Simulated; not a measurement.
## InP (F-43m): G0W0 under other settings

A base run on InP (F-43m), then changed inputs.

Main program and level: unnamed code; G0W0 on PBE, plane waves, PAW; PAW set soft_1.

## Step 1: Starting point

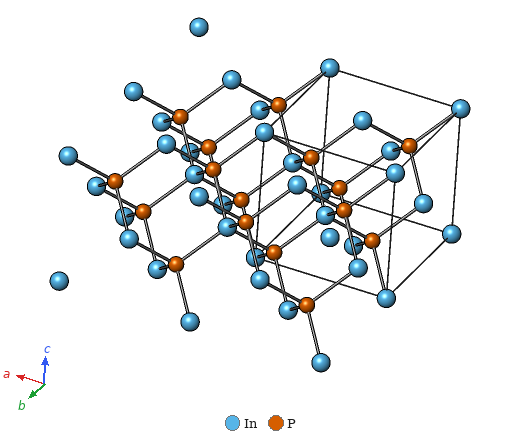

The starting structure, seen from a free direction (indium blue, phosphorus orange). 2×2×1 cells are drawn. This picture shows the conventional cell, with its axes. Bonds to atoms that aren't drawn are left out. Some periodic images of atoms are drawn too.

The cell and positions come from the Crystallography Open Database and are kept as given unless a step says otherwise.

## Step 2: The base run: 4×4×4 mesh, 53 empty bands, screening to 60 eV, PAW set soft_1 files

Now the one-shot GW correction: screening in the RPA, then the self-energy of the levels asked for. This step takes PAW set soft_1 files.

Input file input.yaml:

```yaml
crystal:
  lattice:
    - [0.0, 2.93435, 2.93435]
    - [2.93435, 0.0, 2.93435]
    - [2.93435, 2.93435, 0.0]
  atoms:
    - { symbol: In, position: [0.0, 0.0, 0.0] }
    - { symbol: P, position: [0.25, 0.25, 0.25] }
kpoints:
  mp_grid: { grid: [4, 4, 4] }
hamiltonian:
  xc: pbe
  pseudopotentials: { kind: paw, paw: { folder: soft_1 } }
scf:
  occupations: { method: fixed }
gw:
  n_empty_bands: 53
  ecut_chi: 60
  qp_bands: [v2, c2]
  qp_kpoints: band_edges
  screening: { model: contour_deformation }
```

Run with:

```bash
> dft run input.yaml --threads 3 --pin off --max-ram 92160MiB --backend cuda --events-out ev --progress --plain --runs-dir out --devices 1 --max-vram 13GiB
```

Numbers of over 12 decimals in the logs are rounded to 6 here.

What it wrote:

```text
GPUs: using 1 of 1 available (devices: 1).
Engine: dft, x86_64-unknown-linux-gnu
Pseudopotentials: kind: paw
Pseudopotential: In, paw, valence charge 13, recommended cutoff 420 eV (normal), soft_1/In.paw
Pseudopotential: P, paw, valence charge 5, recommended cutoff 420 eV (normal), soft_1/P.paw
Functional definition: PBE
  parameter kappa = 0.804
  parameter beta = 0.066725
  exchange = pbe_x(kappa = kappa, mu = beta*pi^2/3)
  correlation = pbe_c(beta = beta)
device memory: the entry about to start is reckoned to put 0.8 GiB on a device that reports 36.8 GiB free (of which the cap on the GPU budget leaves the run 13.0 GiB)
GPU FFT provider: cuFFT
GPU libraries: cuBLAS 13.8.2, cuFFT 12.4.0, cuSOLVER 12.3.4
Crystal: 2 atoms, lattice volume = 50.532 Å³
Basis set: ecut = 420 eV, 965 PW (Γ)
Bands: 13, of which v1, the nominal top of the filled ones, is band 9 counted from 1 (8 counted from 0)
Symmetry: 24 space group operations
Space group: F-43m (ITA 216), of the structure as read, at distance tolerance 3.7e-5 Å
k-points: 8 of 64 (time reversal used)
Non-local potential: In, projectors of the file, l = 0: 2, l = 1: 2, l = 2: 2, l = 3: 1
Non-local potential: P, projectors of the file, l = 0: 2, l = 1: 2, l = 2: 1
PAW form: soft (Blöchl's): semilocal exchange-correlation on the pseudo side does not see the compensation charge
PAW one-centre angular grid: In, 590 points (default); XC on 64 Gauss nodes
PAW one-centre angular grid: P, 110 points (default); XC on 64 Gauss nodes
Initial density: superposition of atomic densities (chi_scale 0.1, normalization cell, long waves kept (reshape's long-wave potential 0.00 eV rms))
Initial wavefunctions: pseudopotential atomic-orbital guess
GPU buffer pool allocated for 27000 grid points (all kernels)
GPU transforms: local potential and band sums: pruned to the plane-wave sphere, on 27×27×27
Functional: x = pbe(κ = 0.804, μ = 0.219515), c = pbe(β = 0.066725)
SCF iter   1: F=—  HF=-6354.195331 eV  |F-HF|=—  |Δ(HF+E_count)|=         —  Δρ=3.59e-2  dr2=9.60e-1  ethr=3.10e-3  ⟨swp⟩=5.0  Hψ=565  notcnv=0  defer=11
preconditioner: auto → none  [insulator: Δε(μ)=0.973 eV  Ē_g=14.435 eV  n_scr=14 (ndim 8)  ℏωp=22.2 eV  f_vac=0.000  ε∞_Penn≈3.4]
SCF iter   2: F=—  HF=-6353.952275 eV  |F-HF|=—  |Δ(HF+E_count)|=   2.43e-1  Δρ=1.65e-2  dr2=9.73e-2  ethr=3.10e-3  ⟨swp⟩=3.1  Hψ=232  notcnv=0  defer=10
SCF iter   3: F=—  HF=-6353.943902 eV  |F-HF|=—  |Δ(HF+E_count)|=   8.37e-3  Δρ=6.57e-3  dr2=1.57e-2  ethr=5.41e-4  ⟨swp⟩=2.9  Hψ=181  notcnv=0  defer=12
SCF iter   4: F=—  HF=-6353.944594 eV  |F-HF|=—  |Δ(HF+E_count)|=   6.92e-4  Δρ=1.10e-3  dr2=4.30e-4  ethr=8.70e-5  ⟨swp⟩=3.6  Hψ=201  notcnv=0  defer=12
[...]
E_nonlocal   = 359.649910
  E_hartree    = 535.467426
  E_xc         = -215.485278
  E_vxc        = -150.017733  (∫ρ·V_xc dr)
  E_paw        = -4768.707758  (= ΣΔE_a)
  E_vpaw       = -286.655965  (= ΣTr[D̂ρ^β])
  E_aug_tail   = 0.000148  (compensation charges beyond the density's cutoff)
  E_ewald      = -1219.106662
  E_smearing   = -0.000000  (= −TS)
  E_closure    = 0.000000  (closes the sum)
  Σ components = -6353.944518   (vs F -6353.944518, Δ=0.00e0)
--- Band table (eV; the first three rows and the last of 8) ---
  k-point 0: bands = [... 5 lower, -4.4707, 7.0244, 7.0244, 7.0244, 7.7032, 11.0824, 11.0824, 11.0824]
  k-point 1: bands = [... 5 lower, -3.7977, 3.5794, 6.4669, 6.4669, 8.7915, 11.7822, 11.7822, 12.3239]
  k-point 2: bands = [... 5 lower, -2.7550, 1.2952, 6.0530, 6.0530, 8.4970, 11.8028, 11.8028, 14.1069]
  k-point 7: bands = [... 5 lower, -2.0233, 1.4178, 4.0771, 4.1163, 11.2988, 11.3753, 12.5556, 13.2142]
--- G₀W₀: contour deformation, 7 samples at zero and on the imaginary axis and 2 off it, 64 q-points, 53 empty bands' worth ---
  eigenvalues of the whole cell's RPA ε∞ on this k-mesh (on a slab, of 1 + 4πα/V) = 47.3214, 47.3214, 47.3214; static W/v taken at q = 0 is 0.021132
  bands read: the sum over 62 bands ends inside a degenerate multiplet in 1 slot, whose members it reads at an even weight; the widest, k=0: bands 61 to 63 (counted from 1) at 2/3 each
  gw.qp_kpoints: band_edges: 6 of 8 stored k-points solved, in 1 pass; an edge of the gap read off the rows below is read off those points alone
    valence top: of the k-points left out ik 5 came nearest to being solved in a further pass, in band 9 (counted from 1, as in the quasiparticle table): it holds the edge there only if its correction is more favourable than any solved in that band by at least 1.026 eV; those differ by 0.228 eV
    conduction bottom: of the k-points left out ik 4 came nearest to being solved in a further pass, in band 10 (counted from 1, as in the quasiparticle table): it holds the edge there only if its correction is more favourable than any solved in that band by at least 1.472 eV; those differ by 0.383 eV
    ik  band        ε_KS         Σx   Σc(E_QP)       V_xc       Z   E_QP_lin       E_QP  E_QP is
     0     8      7.0244   -16.9005     1.7598   -15.0680  0.7371     6.9515     6.9517  root
     0     9      7.0244   -16.9005     1.7598   -15.0680  0.7371     6.9515     6.9517  root
     0    10      7.7032    -9.9811    -3.6744   -14.0723  0.7565     8.1294     8.1201  root
     0    11     11.0824    -7.0394    -4.1544   -11.5529  0.7470    11.4489    11.4416  root
     1     8      6.4669   -16.4446     1.8937   -14.4281  0.7346     6.3435     6.3441  root
     1     9      6.4669   -16.4446     1.8937   -14.4281  0.7346     6.3435     6.3441  root
     1    10      8.7915    -8.8168    -3.8057   -12.9997  0.7550     9.1762     9.1688  root
     1    11     11.7822    -7.0653    -4.3573   -11.7924  0.7418    12.1600    12.1521  root
[...]
7     8      4.0771   -15.3071     2.6429   -12.3513  0.7023     3.7590     3.7642  root
     7     9      4.1163   -14.6256     2.5041   -11.8208  0.7050     3.8100     3.8156  root
     7    10     11.2988    -6.9539    -4.0842   -11.2150  0.7431    11.4770    11.4756  root
     7    11     11.3753    -9.0184    -4.6135   -14.1990  0.7199    11.9631    11.9425  root
[key lines of the parts left out:]
SCF converged after 7 iterations
Free energy (F): -6353.944518 eV
Fermi energy:    7.024351 eV
```

It took 6.9 s on 1 × NVIDIA H100 80GB HBM3 (shared by 6 runs) with 3 threads of AMD EPYC 7R13 (Zen 3), shared host; peak memory 0.99 GiB; 9.2 s of CPU time.

Reading the cycles: dr2 is the Hartree energy of the density residual (eV), the measure of convergence; HF is the Harris–Foulkes estimate of the energy, which meets the free energy F at convergence.

This step gave:

| Quantity | Value |
| --- | --- |
| bands summed | 62 |
| RPA ε∞ on this mesh (eigenvalues) | 47.32, 47.32, 47.32 |
| plane waves in the screening matrix | 59 |
| q-points in the mesh | 64 |
| G0W0 gap on the mesh | 1.168 eV |
| k of the valence top | 0, 0, 0 |
| k of the conduction bottom | 0, 0, 0 |
| starting gap on the mesh | 0.6788 eV |
| Z at the valence top | 0.7371 |
| Z at the conduction bottom | 0.7565 |
| least direct G0W0 gap on the computed points | 1.168 eV |

The gap on the mesh goes from 0.68 eV to 1.17 eV, a correction of +0.49 eV. Between the two edge states, bare exchange in place of the xc potential would open the gap by 5.92 eV, and correlation takes back 5.43 eV.

## Step 3: Variant: fewer bands

input.yaml: that of step 2 with these lines changed.

```diff
@@ -16,4 +16,4 @@
 gw:
-  n_empty_bands: 53
-  ecut_chi: 60
+  n_empty_bands: 38
+  ecut_chi: 100
   qp_bands: [v2, c2]
```

What it wrote:

```text
GPUs: using 1 of 1 available (devices: 1).
[...]
GPU FFT provider: cuFFT
GPU libraries: cuBLAS 13.8.2, cuFFT 12.4.0, cuSOLVER 12.3.4
Crystal: 2 atoms, lattice volume = 50.532 Å³
Basis set: ecut = 420 eV, 965 PW (Γ)
Bands: 13, of which v1, the nominal top of the filled ones, is band 9 counted from 1 (8 counted from 0)
[... 1 set-up line as in the run before ...]
[...]
k-points: 8 of 64 (time reversal used)
[...]
GPU buffer pool allocated for 27000 grid points (all kernels)
[...]
SCF iter   1: F=—  HF=-6354.195331 eV  |F-HF|=—  |Δ(HF+E_count)|=         —  Δρ=3.59e-2  dr2=9.60e-1  ethr=3.10e-3  ⟨swp⟩=5.0  Hψ=565  notcnv=0  defer=11
[...]
SCF iter   7: F=-6353.944518 eV  HF=-6353.944518 eV  |F-HF|=1.76e-9  |Δ(HF+E_count)|=   8.17e-8  Δρ=2.67e-6  dr2=3.45e-9  ethr=5.56e-10  ⟨swp⟩=6.1  Hψ=511  notcnv=0
SCF 1 converged in 7 iterations: F = -6353.944518 eV  dr2 = 3.45e-9
[...]
NSCF: frozen V_eff on 8 k-points
[...]
G₀W₀ screening: q 1/8
[... further progress lines ...]
[...]
SCF converged after 7 iterations
Free energy (F): -6353.944518 eV
[...]
Internal energy: -6353.944518 eV  (E = F + TS)
E sigma→0 (E₀):  -6353.944518 eV
Fermi energy:    7.024351 eV
[...]
--- Band table (eV; the first three rows and the last of 8) ---
  k-point 0: bands = [... 5 lower, -4.4707, 7.0244, 7.0244, 7.0244, 7.7032, 11.0824, 11.0824, 11.0824]
  k-point 1: bands = [... 5 lower, -3.7977, 3.5794, 6.4669, 6.4669, 8.7915, 11.7822, 11.7822, 12.3239]
  k-point 2: bands = [... 5 lower, -2.7550, 1.2952, 6.0530, 6.0530, 8.4970, 11.8028, 11.8028, 14.1069]
  k-point 7: bands = [... 5 lower, -2.0233, 1.4178, 4.0771, 4.1163, 11.2988, 11.3753, 12.5556, 13.2142]
[...]
0     8      7.0244   -16.9005     1.8084   -15.0680  0.7348     7.0002     7.0002  root
     0     9      7.0244   -16.9005     1.8084   -15.0680  0.7348     7.0002     7.0002  root
     0    10      7.7032    -9.9811    -3.6109   -14.0723  0.7546     8.1970     8.1836  root
     0    11     11.0824    -7.0394    -4.0388   -11.5529  0.7466    11.5717    11.5571  root
     1     8      6.4669   -16.4446     1.9465   -14.4281  0.7325     6.3967     6.3969  root
     1     9      6.4669   -16.4446     1.9465   -14.4281  0.7325     6.3967     6.3969  root
     1    10      8.7915    -8.8168    -3.7185   -12.9997  0.7537     9.2686     9.2559  root
     1    11     11.7822    -7.0653    -4.2461   -11.7924  0.7409    12.2784    12.2632  root
[...]
7     8      4.0771   -15.3071     2.7032   -12.3513  0.7005     3.8211     3.8244  root
     7     9      4.1163   -14.6256     2.5631   -11.8208  0.7036     3.8711     3.8746  root
     7    10     11.2988    -6.9539    -4.0044   -11.2150  0.7419    11.5587    11.5554  root
     7    11     11.3753    -9.0184    -4.5302   -14.1990  0.7183    12.0636    12.0258  root
```

Wall time 7.9 s (1 × NVIDIA H100 80GB HBM3 (shared by 6 runs) with 3 threads); peak memory 0.98 GiB; 6.3 s of CPU time.

Against the base:

```csv
setting,base,variant
empty bands,53,38
screening cutoff (eV),60,100
```

| quantity | variant | base |
| --- | --- | --- |
| starting gap on the mesh | 0.679 | 0.679 |
| G0W0 gap on the mesh | 1.183 | 1.168 |
| least direct G0W0 gap on the computed points | 1.183 | 1.168 |
| Z at the valence top | 0.735 | 0.737 |
| Z at the conduction bottom | 0.755 | 0.756 |

## Step 4: What came out

| Property | Result |
| --- | --- |
| base | 1.17 eV, 6.9 s |
| fewer bands | 1.18 eV, 7.9 s |

What this shows: Fewer bands: the gap moves by +0.01 eV; such settings are too crude to quote. The variant differs from the base in empty bands and screening cutoff together, so the change can't be laid to one of them. All runs here use a coarse mesh and modest cutoffs; they test settings and are not final values. The 4×4×4 mesh is coarse for this cell (its supercell is 17 Å along the shortest edge). The RPA ε∞ on it, from the PBE start, is 47.32; such meshes misread the long-range screening, most where the gap is narrow. The RPA ε∞ on this mesh reaches over 25; with a narrow direct gap a coarse mesh can overstate it, and the correction is then too small. The many-body steps are scalar-relativistic: spin-orbit coupling is not in them.

[Paths, hosts, dates, memory and timing lines, banners, echoed tables and standing remarks are left out of the program output.]

[Logs are printed without paths, hosts, clocks, repeated set-up lines and the standing remarks that a program may print on its own settings, such as how far it seeks lower states.]

[Runs of the session that timed out or met a known fault of the program may be left out.]

[Cells called generated may have been cut or substituted from an entry of the Crystallography Open Database or the Materials Project.]

[Hosts, paths, dates, database ids (printed as entryN), source tags and the programs' standing remarks are cut or masked in the printed files.]
